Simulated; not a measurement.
## How little is enough? Convergence of the optics of BeS

Numerical settings are varied one series at a time, to find where the response of BeS stops changing and what that costs.

Program: an electronic-structure code. Level of theory: DFT, PBE, plane-wave PAW, default files, scalar-relativistic, independent-particle optical response without local fields. Results are calculated unless marked as measured.

The database entry behind the starting cell differs from later determinations by our own check (0.1 to 0.3 % short, probably kX units), so it need not match the best structure at ambient conditions.

### 1. The starting structure

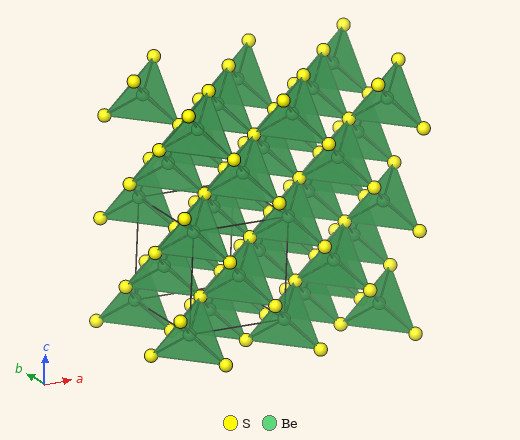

The cell as given, slightly off an axis (sulfur yellow, beryllium green). 2×1×2 cells are drawn. This picture shows the conventional cell, with its axes. Some periodic images of atoms are drawn too.

### 2. Ground state and bands

First the ground state: is it a metal or has it a gap?

Contents of input.yaml:

```yaml
crystal:
  lattice:
    - [0.0, 2.425, 2.425]
    - [2.425, 0.0, 2.425]
    - [2.425, 2.425, 0.0]
  atoms:
    - { symbol: S, position: [0.75, 0.75, 0.75] }
    - { symbol: Be, position: [0.0, 0.0, 0.0] }
kpoints:
  mp_grid: { grid: [8, 8, 8] }
  band_path:
    path:
      - [[0.0, 0.0, 0.0], [0.5, 0.0, 0.5], [0.5, 0.25, 0.75], [0.375, 0.375, 0.75], [0.0, 0.0, 0.0], [0.5, 0.5, 0.5], [0.625, 0.25, 0.625], [0.5, 0.25, 0.75], [0.5, 0.5, 0.5], [0.375, 0.375, 0.75]]
      - [[0.625, 0.25, 0.625], [0.5, 0.0, 0.5]]
    npoints: 5
scf:
  occupations: { method: fermi_dirac, width: 0.05 }
  n_extra_bands: 6
hamiltonian:
  xc: pbe
  pseudopotentials: { kind: paw }
output:
  forces: true
  stress: true
  populations: true
  write_bands: true
```

On the command line:

```
dft run input.yaml --threads 4 --pin off --max-ram 8192MiB --backend cpu --events-out ev --progress --plain --runs-dir out
```

The program printed:

```text
[...]
Crystal: 2 atoms, lattice volume = 28.521 Å³
Basis set: ecut = 420 eV, 537 PW (Γ), exchange–correlation on 48×48×48 points (8 copies of the dense FFT grid, shifted against one another)
Bands: 10, of which v1, the nominal top of the filled ones, is band 4 counted from 1 (3 counted from 0)
[...]
Space group: F-43m (ITA 216), of the structure as read, at distance tolerance 3.1e-5 Å
k-points: 29 of 512 (time reversal used)
[...]
preconditioner: auto → none  [insulator: Δε(μ)=3.109 eV  Ē_g=14.675 eV  σ=0.050 eV  W_gap=1.00  n_scr=0 (ndim 8)  ℏωp=19.7 eV  f_vac=0.000  D(μ)=0.00/eV (n_scr^D=0)  ε∞_Penn≈2.8]
[...]
SCF 1 converged in 6 iterations: F = -996.963258 eV  dr2 = 2.56e-10
[...]
SCF converged after 6 iterations
Free energy (F): -996.963258 eV
[...]
Fermi energy:    6.898035 eV
[...]
```

It took 0.62 s on 4 threads of Arm Neoverse V1, shared host; peak memory 0.28 GiB; 1.9 s of CPU time.

There is a gap, 3.11 eV on the path, so no carriers' term is needed. The cell is left with a pressure of 1.5 GPa, as it stands unrelaxed at this level.

### 3. Spectrum

With the density converged, the vertical transitions are summed over the zone.

input.yaml, the sections that differ from step 2:

```yaml
kpoints:
  mp_grid: { grid: [8, 8, 8] }
scf:
  occupations: { method: fixed }
output:
  optics:
    e_range: [0, 15]
    de: 0.05
    sigma: 0.15
    nscf_kmesh: { grid: [12, 12, 12] }
    bands: { spectra_wanted_up_to: 15 }
# crystal, hamiltonian: as in step 2
```

The program printed:

```text
[...]
Crystal: 2 atoms, lattice volume = 28.521 Å³
Basis set: ecut = 420 eV, 537 PW (Γ)
Bands: 8, of which v1, the nominal top of the filled ones, is band 4 counted from 1 (3 counted from 0)
[...]
k-points: 29 of 512 (time reversal used)
[...]
SCF 1 converged in 8 iterations: F = -996.963261 eV  dr2 = 1.30e-12
[...]
SCF converged after 8 iterations
Free energy (F): -996.963261 eV
[...]
Fermi energy:    5.339949 eV
[...]
(head of the table of spectra)
# eps_inf(xx yy zz) = 5.724353 5.724353 5.724353
# eps_inf_bands = all
# eps_inf_summed_bands(xx yy zz) = 5.711412 5.711412 5.711412
# eps_inf_completed(xx yy zz) = 5.724353 5.724353 5.724353
# k_sum = mesh_cells
# eps2_relative_error = 0.0006
# eps_inf_relative_error = 0.0040
# f_sum_n_eff(xx yy zz) = 6.807366 6.807366 6.807366 of n_electrons = 8.000000
# f_sum_n_eff_momentum_only(xx yy zz) = 8.880858 8.880858 8.880858
# n_bands = 16
# n_bands_set_by = photon_energy
# valid_up_to_ev = 23.381462
# evaluated_top_ev = 43.000000
# all_electron_strengths = true
# band_completion = completed
# lanczos_steps = 5
# wanted_up_to_ev = 15.000000
# change_inside_cells = 0.0000 (estimated)
```

It took 3.9 s on 4 threads; peak memory 0.43 GiB; 14 s of CPU time.

Table of Im ε, any direction by photon energy; read off at these points:

| photon energy (eV) | Im ε, any direction |
| --- | --- |
| 5 | 0 |
| 6 | 9.21 |
| 7 | 24.5 |
| 8 | 10.9 |
| 9 | 6.18 |
| 10 | 3.51 |
| 11 | 2.25 |
| 12 | 1.89 |
| 13 | 1.54 |
| 14 | 1.00 |
| 15 | 0.800 |

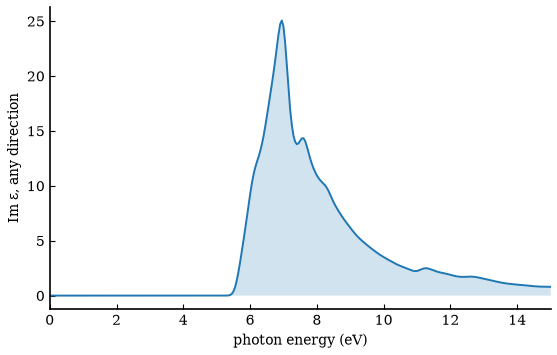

Im ε, any direction, plotted against photon energy.

The Im ε, any direction has its highest peak at 6.95 eV. 

### 4. K-mesh of the sum at mesh points

A plain sum over mesh points converges slowly, because sharp features of the joint density of states are sampled at few places.

input.yaml: that of step 3 with these lines changed.

```diff
@@ -20,3 +20,4 @@
     sigma: 0.15
-    nscf_kmesh: { grid: [12, 12, 12] }
+    nscf_kmesh: { grid: [5, 5, 5] }
+    kdotp_interpolation: "off"
     bands: { spectra_wanted_up_to: 15 }
```

The other runs of the series differ from it in this setting alone.

| k-mesh of the sum at mesh points | electronic dielectric constant ε∞, mean over x, y and z (by symmetry where fewer were run) | against the last (%) | curve against the last (%) | time | memory (GiB) |
| --- | --- | --- | --- | --- | --- |
| 5×5×5 | 6.102 | +6.59 | 67.3 | 1.1 s | 0.26 |
| 6×6×6 | 5.878 | +2.68 | 49.5 | 1.1 s | 0.26 |
| 9×9×9 | 5.734 | +0.16 | 23.2 | 1.4 s | 0.27 |
| 12×12×12 | 5.725 | +0.01 | 17.7 | 1.7 s | 0.28 |
| 15×15×15 | 5.725 | +0.00 | 12.5 | 2.3 s | 0.3 |
| 21×21×21 | 5.725 | +0.00 | 0.0 | 4.2 s | 0.37 |

The curve's departure is the area between Im ε of a run and of the last, over the area under the last, as far as both reach. Times are for 4 threads of Arm Neoverse V1, shared host.

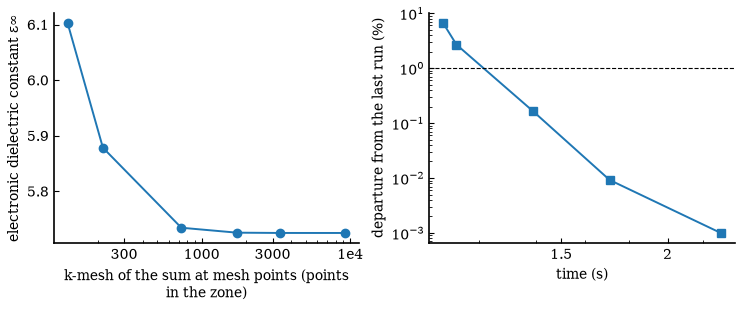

The result against the k-mesh of the sum at mesh points, and its departure from the last run against time; the dashed line marks 1 %.

The Im ε has structure finer than the step of the table below, so its rows give means over 1 eV, whole bins alone (the curve runs from 0 to 15 eV). Peaks (eV: height): 5×5×5 6.0: 25.1, 6.8: 47.8, 7.6: 17.2, 9.5: 10.2, 10.7: 13.2; 12×12×12 6.9: 24.8, 7.5: 19.4; 21×21×21 7.0: 24.7.

The runs together. The Im ε by photon energy; means over each step:

| photon energy (eV) | 5×5×5 | 12×12×12 | 21×21×21 |
| --- | --- | --- | --- |
| 4 | 0 | 0 | 0 |
| 5 | 0.0890 | 0.0212 | 0.0212 |
| 6 | 13.4 | 8.45 | 8.46 |
| 7 | 21.2 | 19.0 | 19.1 |
| 8 | 5.68 | 11.8 | 11.6 |
| 9 | 4.02 | 5.89 | 6.31 |
| 10 | 5.73 | 3.89 | 3.57 |
| 11 | 5.22 | 2.11 | 2.26 |
| 12 | 1.60 | 2.16 | 1.92 |
| 13 | 0.613 | 1.50 | 1.57 |
| 14 | 0.925 | 0.878 | 1.00 |

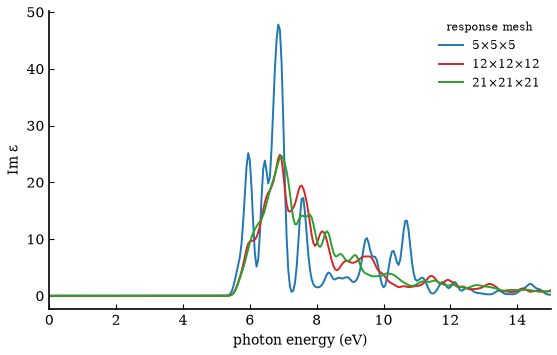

Im ε against photon energy.

From 9×9×9 on, the result stays within 1 % of the last run, at 33 % of its time. The curve still moves by 13 % between the last two runs.

### 5. K-mesh with k·p interpolation

Interpolation inside the mesh's cells should converge on much coarser meshes.

input.yaml: that of step 4 with these lines changed.

```diff
@@ -20,4 +20,3 @@
     sigma: 0.15
-    nscf_kmesh: { grid: [5, 5, 5] }
-    kdotp_interpolation: "off"
+    nscf_kmesh: { grid: [6, 6, 6] }
     bands: { spectra_wanted_up_to: 15 }
```

The other runs of the series differ from it in this setting alone.

| k-mesh with k·p interpolation | electronic dielectric constant ε∞, mean over x, y and z (by symmetry where fewer were run) | against the last (%) | main peak (eV) | curve against the last (%) | time | memory (GiB) |
| --- | --- | --- | --- | --- | --- | --- |
| 6×6×6 | 5.723 | -0.02 | 6.94 | 0.1 | 1.6 s | 0.36 |
| 10×10×10 | 5.724 | -0.01 | 6.94 | 0.0 | 3 s | 0.4 |
| 12×12×12 | 5.724 | -0.01 | 6.94 | 0.0 | 3.9 s | 0.43 |
| 18×18×18 | 5.725 | +0.00 | 6.94 | 0.0 | 5.2 s | 0.52 |

Times are for 4 threads of Arm Neoverse V1, shared host.

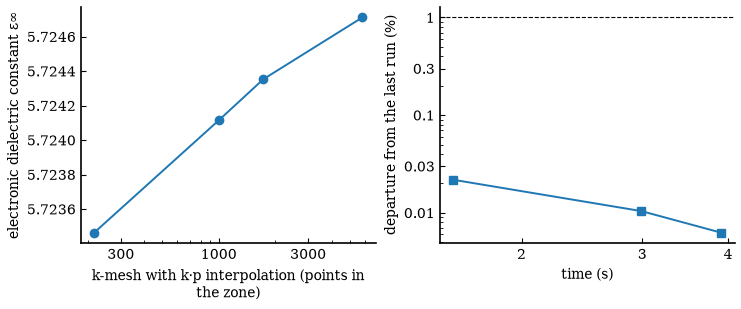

The result against the k-mesh with k·p interpolation, and its departure from the last run against time; the dashed line marks 1 %.

The runs together. Im ε against photon energy; read off at these points:

| photon energy (eV) | 6×6×6 | 12×12×12 | 18×18×18 |
| --- | --- | --- | --- |
| 5 | 0 | 0 | 0 |
| 6 | 9.22 | 9.21 | 9.21 |
| 7 | 24.5 | 24.5 | 24.5 |
| 8 | 11.0 | 10.9 | 11.0 |
| 9 | 6.18 | 6.18 | 6.18 |
| 10 | 3.51 | 3.51 | 3.51 |
| 11 | 2.25 | 2.25 | 2.25 |
| 12 | 1.88 | 1.89 | 1.89 |
| 13 | 1.53 | 1.54 | 1.54 |
| 14 | 1.00 | 1.00 | 1.00 |
| 15 | 0.798 | 0.800 | 0.799 |

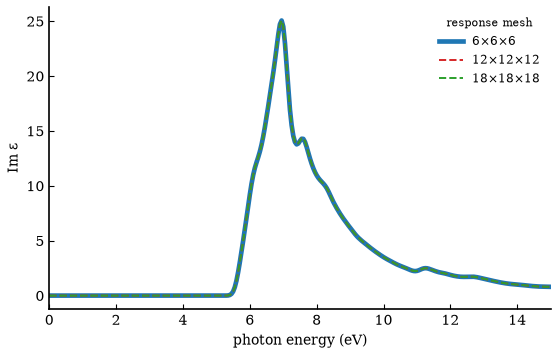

Im ε, plotted against photon energy.

Even the cheapest run, 6×6×6, lies within 1 % of the last. The whole curve is within 5 % from 6×6×6 on.

### 6. Number of bands

Each empty band adds transitions at higher energy and a little to the static response.

input.yaml: that of step 5 with these lines changed.

```diff
@@ -20,3 +20,3 @@
     sigma: 0.15
-    nscf_kmesh: { grid: [6, 6, 6] }
-    bands: { spectra_wanted_up_to: 15 }
+    nscf_kmesh: { grid: [12, 12, 12] }
+    bands: { spectra_wanted_up_to: 6 }
```

The other runs of the series differ from it in this setting alone.

| number of bands | ε∞ from the summed bands alone | against the last (%) | main peak (eV) | time | memory (GiB) |
| --- | --- | --- | --- | --- | --- |
| 9 bands | 5.612 | -1.89 | 6.94 | 2.6 s | 0.36 |
| 12 bands | 5.7 | -0.35 | 6.94 | 3.2 s | 0.39 |
| 16 bands | 5.711 | -0.15 | 6.94 | 3.9 s | 0.43 |
| 23 bands | 5.717 | -0.06 | 6.94 | 5 s | 0.46 |
| 35 bands | 5.72 | +0.00 | 6.94 | 7.2 s | 0.51 |

Times are for 4 threads of Arm Neoverse V1, shared host.

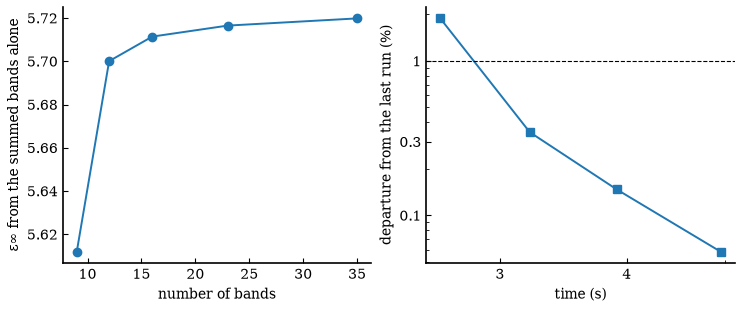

The result against the number of bands, and its departure from the last run against time; the dashed line marks 1 %.

The Im ε has structure finer than the step of the table below, so its rows give means over 0.5 eV, whole bins alone (the curve runs from 0 to 8.1 eV). Peaks (eV: height): 9 bands 6.95: 25.1; 16 bands = 35 bands 6.95: 25.1.

The runs together. The Im ε by photon energy; means over each step:

| photon energy (eV) | 9 bands | 16 bands = 35 bands |
| --- | --- | --- |
| 5.0 | 4.8e-5 | 4.8e-5 |
| 5.5 | 0.995 | 0.996 |
| 6.0 | 8.87 | 8.87 |
| 6.5 | 16.5 | 16.5 |
| 7.0 | 21.9 | 21.9 |
| 7.5 | 14.1 | 14.1 |

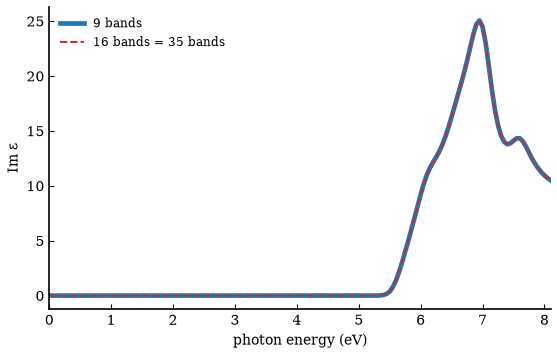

Im ε against photon energy.

From 12 bands on, the result stays within 1 % of the last run, at 45 % of its time. With the program's estimate for the higher bands added, the runs give 5.724 to 5.727, so the estimate removes most of this error.

### 7. Basis size

The basis has to describe filled and empty states alike.

input.yaml: that of step 6 with these lines changed.

```diff
@@ -15,2 +15,4 @@
   pseudopotentials: { kind: paw }
+basis:
+  ecutwfc: 230.0
 output:
@@ -21,2 +23,2 @@
     nscf_kmesh: { grid: [12, 12, 12] }
-    bands: { spectra_wanted_up_to: 6 }
+    bands: { spectra_wanted_up_to: 15 }
```

The other runs of the series differ from it in this setting alone.

| basis size | electronic dielectric constant ε∞, mean over x, y and z (by symmetry where fewer were run) | against the last (%) | main peak (eV) | curve against the last (%) | time | memory (GiB) |
| --- | --- | --- | --- | --- | --- | --- |
| 230 eV | 5.684 | -0.72 | 6.99 | 4.1 | 3 s | 0.4 |
| 290 eV | 5.714 | -0.19 | 6.95 | 1.1 | 3.2 s | 0.41 |
| 360 eV | 5.723 | -0.03 | 6.94 | 0.1 | 3.7 s | 0.42 |
| 420 eV | 5.724 | -0.00 | 6.94 | 0.0 | 3.9 s | 0.43 |
| 520 eV | 5.724 | -0.00 | 6.94 | 0.0 | 4.6 s | 0.44 |
| 670 eV | 5.725 | +0.00 | 6.94 | 0.0 | 5.4 s | 0.46 |

Times are for 4 threads of Arm Neoverse V1, shared host.

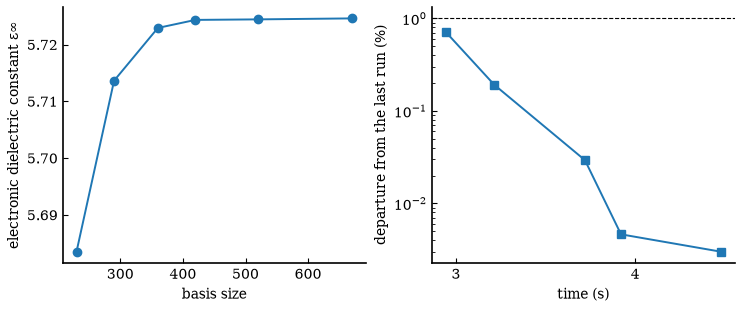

The result against the basis size, and its departure from the last run against time; the dashed line marks 1 %.

Even the cheapest run, 230 eV, lies within 1 % of the last. The whole curve is within 5 % from 230 eV on.

### 8. K-mesh of the static perturbation run

This series holds local fields and the functional's kernel, unlike the sums above. Perturbation theory needs no empty bands, but the field response converges with the mesh more slowly than the energy.

input.yaml, the sections that differ from step 7:

```yaml
kpoints:
  mp_grid: { grid: [5, 5, 5] }
dielectric:
  field_mesh: kpoints
# crystal, scf, hamiltonian: as in step 7
# basis: removed
# output: removed
```

The other runs of the series differ from it in this setting alone.

| k-mesh of the static perturbation run | electronic dielectric constant ε∞, mean over x, y and z (by symmetry where fewer were run) | against the last (%) | time | memory (GiB) |
| --- | --- | --- | --- | --- |
| 5×5×5 | 5.114 | -2.96 | 0.99 s | 0.28 |
| 6×6×6 | 5.2 | -1.32 | 1.1 s | 0.3 |
| 8×8×8 | 5.257 | -0.24 | 1.9 s | 0.33 |
| 11×11×11 | 5.27 | +0.00 | 4 s | 0.4 |

Times are for 4 threads of Arm Neoverse V1, shared host.

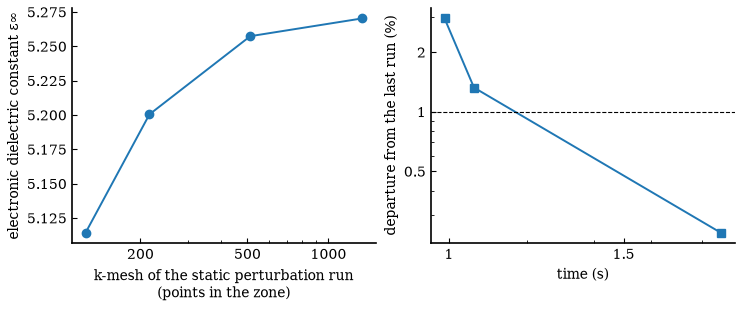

The result against the k-mesh of the static perturbation run, and its departure from the last run against time; the dashed line marks 1 %.

From 8×8×8 on, the result stays within 1 % of the last run, at 47 % of its time.

### 9. What came out

```json
{
 "k-mesh of the sum at mesh points": "9×9×9 (5.734, 1.4 s)",
 "k-mesh with k·p interpolation": "6×6×6 (5.723, 1.6 s)",
 "number of bands": "12 bands (5.700, 3.2 s)",
 "basis size": "230 eV (5.684, 3 s)",
 "k-mesh of the static perturbation run": "8×8×8 (5.257, 1.9 s)"
}
```

Settings that hold the static response within 1 %: k-mesh of the sum at mesh points: 9×9×9; k-mesh of the static perturbation run: 8×8×8; number of bands (summed bands alone): 12 bands; basis size: 230 eV; k-mesh with k·p interpolation: 6×6×6. The static response is most sensitive to the k-mesh of the sum at mesh points, where the cheapest run is off by 6.6 %. For the whole curve within 5 %: k-mesh with k·p interpolation: 6×6×6; basis size: 230 eV. Converging each setting alone doesn't prove that they hold together. Convergence concerns the numerics only. In the base spectrum excitons and phonon-assisted transitions are missing, and so are local fields; PBE gaps are as a rule too small, which pulls the onset down and ε∞ up. In the base run ε includes the program's bounded estimate of what the bands above those summed add.

[Logs are printed without paths, hosts, clocks, repeated set-up lines and the standing remarks that a program may print on its own settings, such as how far it seeks lower states.]

[Hosts, paths, dates, database ids (printed as entryN), source tags and the programs' standing remarks are cut or masked in the printed files.]
